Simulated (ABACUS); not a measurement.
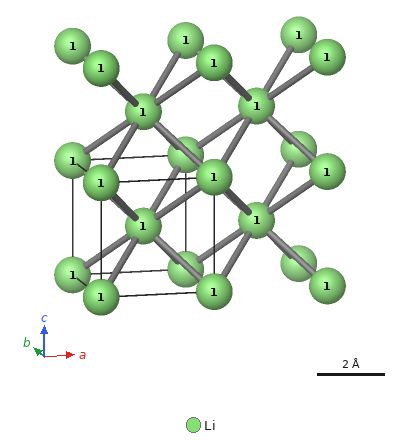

The structure (ball-and-stick view of the cell 2 times as large as that of the calculation, set on its symmetry axes, repeated 2 × 1 × 2, seen slightly off an axis; atoms are numbered from 1 in the order of the input).

# Band-structure run, with input and output: Li

System: Li (1 atom in the cell).
Method: Kohn-Sham DFT of a periodic cell, revTPSS, SG15 ONCV 1.2 PBE, no spin polarisation (ABACUS 3.10.1).

The structure derives from an entry of the Crystallography Open Database. It belongs to a series of runs on one base structure; here: bands on the converged density.

Input file:
```
INPUT_PARAMETERS
suffix              Li
calculation         nscf
basis_type          pw
pseudo_dir          ./
symmetry            -1
dft_functional      MGGA_X_REVTPSS+MGGA_C_REVTPSS
ecutwfc             86.0
pseudo_rcut         10
nspin               1
nbands              12
ks_solver           dav
smearing_method     fd
smearing_sigma      0.00367493
scf_thr             1e-08
scf_nmax            100
mixing_type         broyden
mixing_beta         0.7
mixing_tau          1
init_chg            file
pw_diag_thr         1e-07
out_band            1
kpar                4
```

File STRU:
```
ATOMIC_SPECIES
Li 6.9400 Li_ONCV_PBE-1.2.upf

LATTICE_CONSTANT
1.8897261246

LATTICE_VECTORS
1.7546500000 1.7546500000 1.7546500000
-1.7546500000 1.7546500000 1.7546500000
-1.7546500000 -1.7546500000 1.7546500000

ATOMIC_POSITIONS
Direct

Li
0.0
1
0.0000000000 0.0000000000 0.0000000000 1 1 1
```

File KPT:
```
K_POINTS
8
Line
0.00000000 0.00000000 0.00000000 10 // G
-0.50000000 -0.50000000 -0.50000000 10 // H
0.00000000 0.00000000 -0.50000000 10 // N
0.00000000 0.00000000 0.00000000 10 // G
-0.25000000 0.25000000 -0.25000000 10 // P
-0.50000000 -0.50000000 -0.50000000 1 // H
-0.25000000 0.25000000 -0.25000000 10 // P
0.00000000 0.00000000 -0.50000000 1 // N
```

Command:
```bash
OMP_NUM_THREADS=1 mpirun -np 4 abacus > log
```

The program's output:
```
ABACUS v3.10.1

               Atomic-orbital Based Ab-initio Computation at UStc

 ------------------------------------------------------------------------------------

 READING GENERAL INFORMATION
                           global_out_dir = OUT.Li/
                           global_in_card = INPUT
                               pseudo_dir = ./
                              orbital_dir =
                                    DSIZE = 4
                                    GSIZE = 1

 READING UNITCELL INFORMATION
                                    ntype = 1
                  lattice constant (Bohr) = 1.88973
              lattice constant (Angstrom) = 1

 READING ATOM TYPE 1
                               atom label = Li
                      L=0, number of zeta = 1
                      L=1, number of zeta = 1
                      L=2, number of zeta = 1
             number of atom for this type = 1

                        TOTAL ATOM NUMBER = 1
DIRECT COORDINATES
    atom                   x                   y                   z     mag                  vx                  vy                  vz
taud_Li1            0.0000000000        0.0000000000        0.0000000000  0.0000        0.0000000000        0.0000000000        0.0000000000

                          Volume (Bohr^3) = 145.824
                             Volume (A^3) = 21.6088

 Lattice vectors: (Cartesian coordinate: in unit of a_0)
             +1.75465            +1.75465            +1.75465
             -1.75465            +1.75465            +1.75465
             -1.75465            -1.75465            +1.75465
 Reciprocal vectors: (Cartesian coordinate: in unit of 2 pi/a_0)
            +0.284957                  -0           +0.284957
            -0.284957           +0.284957                  -0
                   +0           -0.284957           +0.284957
 The esolver type has been set to : ksdft_pw

                PAO radial cut off (Bohr) = 10

 Read in pseudopotential file is Li_ONCV_PBE-1.2.upf
                     pseudopotential type = NC
          exchange-correlation functional = PBE
                 nonlocal core correction = 0
                        valence electrons = 3
                                     lmax = 1
                           number of zeta = 0
                     number of projectors = 4
                           L of projector = 0
                           L of projector = 0
                           L of projector = 1
                           L of projector = 1
 XC functional updated to : MGGA_X_REVTPSS+MGGA_C_REVTPSS
          exchange-correlation functional = MGGA_X_REVTPSS+MGGA_C_REVTPSS
     initial pseudo atomic orbital number = 0

 SETUP THE ELECTRONS NUMBER
            electron number of element Li = 3
      total electron number of element Li = 3
            AUTOSET number of electrons:  = 3
                           occupied bands = 2
                                   NBANDS = 12
                                   NLOCAL = 9

%%%%%%%%%%%%%%%%%%%%%%%%%%%%%%%%%%%%%%%%%%%%%%%%%%%%%%%%%%%%%%%%%%%%%%%%%%%%%%%%%%%%%%%%%%%%%%%%%%%%%%%%%%
 Warning: the number of valence electrons in pseudopotential > 1 for Li: [He] 2s1
 Pseudopotentials with additional electrons can yield (more) accurate outcomes, but may be less efficient.
 If you're confident that your chosen pseudopotential is appropriate, you can safely ignore this warning.
%%%%%%%%%%%%%%%%%%%%%%%%%%%%%%%%%%%%%%%%%%%%%%%%%%%%%%%%%%%%%%%%%%%%%%%%%%%%%%%%%%%%%%%%%%%%%%%%%%%%%%%%%%

 SETUP THE PLANE WAVE BASIS
 energy cutoff for charge/potential (unit:Ry) = 344
            fft grid for charge/potential = [ 36, 36, 36 ]
                        fft grid division = [ 1, 1, 1 ]
        big fft grid for charge/potential = [ 36, 36, 36 ]
                                     nbxx = 46656
                                     nrxx = 46656

 SETUP PLANE WAVES FOR CHARGE/POTENTIAL
                    number of plane waves = 15683
                         number of sticks = 841

 PARALLEL PW FOR CHARGE/POTENTIAL
     PROC   COLUMNS(POT)             PW
        1            841          15683
 --------------- sum -------------------
        1            841          15683
                            number of |g| = 177
                                  max |g| = 31.0186
                                  min |g| = 0

----------- Double Check Mixing Parameters Begin ------------
mixing_type: broyden
mixing_beta: 0.7
mixing_gg0: 1
mixing_gg0_min: 0.1
mixing_ndim: 8
----------- Double Check Mixing Parameters End ------------

 SETUP K-POINTS
                                    nspin = 1
                                   nkstot = 62
K-POINTS DIRECT COORDINATES
 KPOINTS    DIRECT_X    DIRECT_Y    DIRECT_Z  WEIGHT
       1  0.00000000  0.00000000  0.00000000  1.0000
       2 -0.05000000 -0.05000000 -0.05000000  1.0000
       3 -0.10000000 -0.10000000 -0.10000000  1.0000
       4 -0.15000000 -0.15000000 -0.15000000  1.0000
       5 -0.20000000 -0.20000000 -0.20000000  1.0000
       6 -0.25000000 -0.25000000 -0.25000000  1.0000
       7 -0.30000000 -0.30000000 -0.30000000  1.0000
       8 -0.35000000 -0.35000000 -0.35000000  1.0000
       9 -0.40000000 -0.40000000 -0.40000000  1.0000
      10 -0.45000000 -0.45000000 -0.45000000  1.0000
      11 -0.50000000 -0.50000000 -0.50000000  1.0000
      12 -0.45000000 -0.45000000 -0.50000000  1.0000
      13 -0.40000000 -0.40000000 -0.50000000  1.0000
      14 -0.35000000 -0.35000000 -0.50000000  1.0000
      15 -0.30000000 -0.30000000 -0.50000000  1.0000
      16 -0.25000000 -0.25000000 -0.50000000  1.0000
      17 -0.20000000 -0.20000000 -0.50000000  1.0000
      18 -0.15000000 -0.15000000 -0.50000000  1.0000
      19 -0.10000000 -0.10000000 -0.50000000  1.0000
      20 -0.05000000 -0.05000000 -0.50000000  1.0000
      21  0.00000000  0.00000000 -0.50000000  1.0000
      22  0.00000000  0.00000000 -0.45000000  1.0000
      23  0.00000000  0.00000000 -0.40000000  1.0000
      24  0.00000000  0.00000000 -0.35000000  1.0000
      25  0.00000000  0.00000000 -0.30000000  1.0000
      26  0.00000000  0.00000000 -0.25000000  1.0000
      27  0.00000000  0.00000000 -0.20000000  1.0000
      28  0.00000000  0.00000000 -0.15000000  1.0000
      29  0.00000000  0.00000000 -0.10000000  1.0000
      30  0.00000000  0.00000000 -0.05000000  1.0000
[... 32 further k points ...]

           k-point number in this process = 16
       minimum distributed K point number = 15

[... K-POINTS CARTESIAN COORDINATES: 16 rows ...]

[... K-POINTS DIRECT COORDINATES: 16 rows ...]

 SETUP PLANE WAVES FOR WAVE FUNCTIONS
     energy cutoff for wavefunc (unit:Ry) = 86
              fft grid for wave functions = [ 36, 36, 36 ]
                    number of plane waves = 2659
                         number of sticks = 261

 PARALLEL PW FOR WAVE FUNCTIONS
     PROC   COLUMNS(POT)             PW
        1            261           2659
 --------------- sum -------------------
        1            261           2659

 SETUP NONLOCAL PSEUDOPOTENTIALS IN PLANE WAVE BASIS
 Li non-local projectors:
 projector 1 L=0
 projector 2 L=0
 projector 3 L=1
 projector 4 L=1
      TOTAL NUMBER OF NONLOCAL PROJECTORS = 8

 Init Non-Local PseudoPotential table :
 Init Non-Local-Pseudopotential done.

                                     npwx = 1978

 -------------------------------------------
 NONSELF-CONSISTENT
 -------------------------------------------
                                 init_chg = file
 try to read charge from file
 Read in the charge density: OUT.Li//Li-CHARGE-DENSITY.restart
 try to read kinetic energy density from file
 Read in the kinetic energy density: OUT.Li//Li-TAU-DENSITY.restart

 PW ALGORITHM --------------- ION=   1  ELEC=   1--------------------------------
 k(1/62) Iter steps (avg)=14 threshold=1e-07
 k(2/62) Iter steps (avg)=13 threshold=1e-07
 k(3/62) Iter steps (avg)=14 threshold=1e-07
 k(4/62) Iter steps (avg)=26 threshold=1e-07
 k(5/62) Iter steps (avg)=15 threshold=1e-07
 k(6/62) Iter steps (avg)=16 threshold=1e-07
 k(7/62) Iter steps (avg)=17 threshold=1e-07
 k(8/62) Iter steps (avg)=20 threshold=1e-07
 k(9/62) Iter steps (avg)=15 threshold=1e-07
 k(10/62) Iter steps (avg)=14 threshold=1e-07
 k(11/62) Iter steps (avg)=14 threshold=1e-07
 k(12/62) Iter steps (avg)=20 threshold=1e-07
 k(13/62) Iter steps (avg)=14 threshold=1e-07
 k(14/62) Iter steps (avg)=14 threshold=1e-07
 k(15/62) Iter steps (avg)=13 threshold=1e-07
 k(16/62) Iter steps (avg)=15 threshold=1e-07
[... levels at 16 k points of this process ...]

 Density error is 0.00000000000
                          Error Threshold = 1.00000000000e-07
----------------------------------------------------------
     Energy           Rydberg                 eV
----------------------------------------------------------
 E_KohnSham     -14.3384185338       -195.0841923681
 E_KS(sigma->0) -14.3383502400       -195.0832631831
 E_Harris       -14.3384185338       -195.0841923681
 E_band         -6.9725415258        -94.8662942925
 E_one_elec     -9.5434642938        -129.8454930549
 E_Hartree      3.4657920266         47.1545196446
 E_xc           -3.3216775102        -45.1937410565
 E_Ewald        -4.9389321688        -67.1976195312
 E_entropy(-TS) -0.0001365876        -0.0018583700
 E_descf        0.0000000000         0.0000000000
 E_exx          0.0000000000         0.0000000000
 E_Fermi        0.1109153303         1.5090804876
----------------------------------------------------------

 charge density convergence is achieved
 final etot is -195.08419237 eV
 EFERMI = 1.5090804876 eV

 STATE ENERGY(eV) AND OCCUPATIONS    NSPIN == 1
 1/16 kpoint (Cartesian) = 0.0000 0.0000 0.0000 (1961 pws)
       1       -47.0449      0.0322581
       2       -2.71681      0.0322581
       3        15.3973        0.00000
       4        15.3973        0.00000
       5        15.3973        0.00000
       6        19.4014        0.00000
       7        19.4014        0.00000
       8        19.4014        0.00000
       9        20.3663        0.00000
      10        20.3663        0.00000
      11        20.6399        0.00000
      12        20.6399        0.00000

 2/16 kpoint (Cartesian) = 0.0000 0.0000 -0.028496 (1965 pws)
       1       -47.0442      0.0322581
       2       -2.62221      0.0322581
       3        14.8181        0.00000
       4        14.8181        0.00000
       5        15.1320        0.00000
       6        18.1704        0.00000
       7        18.8425        0.00000
       8        18.8425        0.00000
       9        19.5232        0.00000
      10        20.8626        0.00000
      11        22.1397        0.00000
      12        22.1397        0.00000

 3/16 kpoint (Cartesian) = 0.0000 0.0000 -0.056991 (1969 pws)
       1       -47.0424      0.0322581
       2       -2.33765      0.0322581
       3        13.4606        0.00000
       4        13.4606        0.00000
       5        14.5660        0.00000
       6        16.0883        0.00000
       7        18.7881        0.00000
       8        18.7881        0.00000
       9        19.8887        0.00000
      10        22.0972        0.00000
      11        24.6363        0.00000
      12        24.6363        0.00000

 4/16 kpoint (Cartesian) = 0.0000 0.0000 -0.085487 (1974 pws)
       1       -47.0396      0.0322581
       2       -1.86092      0.0322581
       3        11.9288        0.00000
       4        11.9288        0.00000
       5        13.9905        0.00000
       6        14.2499        0.00000
       7        19.2380        0.00000
       8        19.2380        0.00000
       9        20.4977        0.00000
      10        23.6646        0.00000
      11        27.5234        0.00000
      12        27.5234        0.00000

 5/16 kpoint (Cartesian) = 0.0000 0.0000 -0.11398 (1978 pws)
       1       -47.0363      0.0322581
       2       -1.18868      0.0322581
       3        10.4911    3.10535e-80
       4        10.4911    3.10535e-80
       5        12.6562        0.00000
       6        13.5258        0.00000
       7        20.0161        0.00000
       8        20.0161        0.00000
       9        21.3503        0.00000
      10        23.9914        0.00000
      11        26.0266        0.00000
      12        30.7040        0.00000

 6/16 kpoint (Cartesian) = 0.0000 0.0000 -0.14248 (1974 pws)
       1       -47.0327      0.0322581
       2      -0.316974      0.0322581
       3        9.23343    2.60463e-69
       4        9.23343    2.60463e-69
       5        11.3075    2.51525e-87
       6        13.1899        0.00000
       7        21.0657        0.00000
       8        21.0657        0.00000
       9        21.1730        0.00000
      10        22.4464        0.00000
      11        27.3990        0.00000
      12        34.1358        0.00000

[... levels at 10 further k points ...]

 --------------------------------------------
 !FINAL_ETOT_IS -195.0841923680735 eV
 --------------------------------------------

 Output bands in file: OUT.Li/BANDS_1.dat
```

Standard output:
```
ABACUS
v3.10.1

               Atomic-orbital Based Ab-initio Computation at UStc

 dft_functional readin is: MGGA_X_REVTPSS+MGGA_C_REVTPSS
 dft_functional in pseudopot file is: PBE
 Please make sure this is what you need

%%%%%%%%%%%%%%%%%%%%%%%%%%%%%%%%%%%%%%%%%%%%%%%%%%%%%%%%%%%%%%%%%%%%%%%%%%%%%%%%%%%%%%%%%%%%%%%%%%%%%%%%%
 Warning: the number of valence electrons in pseudopotential > 1 for Li: [He] 2s1
 Pseudopotentials with additional electrons can yield (more) accurate outcomes, but may be less efficient.
 If you're confident that your chosen pseudopotential is appropriate, you can safely ignore this warning.
%%%%%%%%%%%%%%%%%%%%%%%%%%%%%%%%%%%%%%%%%%%%%%%%%%%%%%%%%%%%%%%%%%%%%%%%%%%%%%%%%%%%%%%%%%%%%%%%%%%%%%%%%

 UNIFORM GRID DIM        : 36 * 36 * 36
 UNIFORM GRID DIM(BIG)   : 36 * 36 * 36
func,idMGGA_X_REVTPSS 212
func,idMGGA_C_REVTPSS 241
 ---------------------------------------------------------
 ---------------------------------------------------------
 SPIN    KPOINTS         PROCESSORS  THREADS
 1       62              4           4
 ---------------------------------------------------------
 Use plane wave basis
 ---------------------------------------------------------
 ELEMENT NATOM       XC
 Li      1
 ---------------------------------------------------------
 Initial plane wave basis and FFT box
 ---------------------------------------------------------
 -------------------------------------------
 NONSELF-CONSISTENT :
 -------------------------------------------
 START CHARGE      : file
 ITER       ETOT/eV          EDIFF/eV         DRHO         DKIN     TIME/s
 DA1     -1.95084192e+02   0.00000000e+00   0.0000e+00   0.0000e+00   5.46
```

Results in brief:

- outcome: converged
- space group (tolerance 0.01 Å): Im-3m (229)
- electrons treated: 3
- Fermi energy of the self-consistent step: 0.833 eV
- hardware: 4 threads of AMD EPYC (Zen 4), 16 GiB of memory available, shared host
- wall time: 6 s (CPU time 23 s)
- peak memory: 0.36 GiB
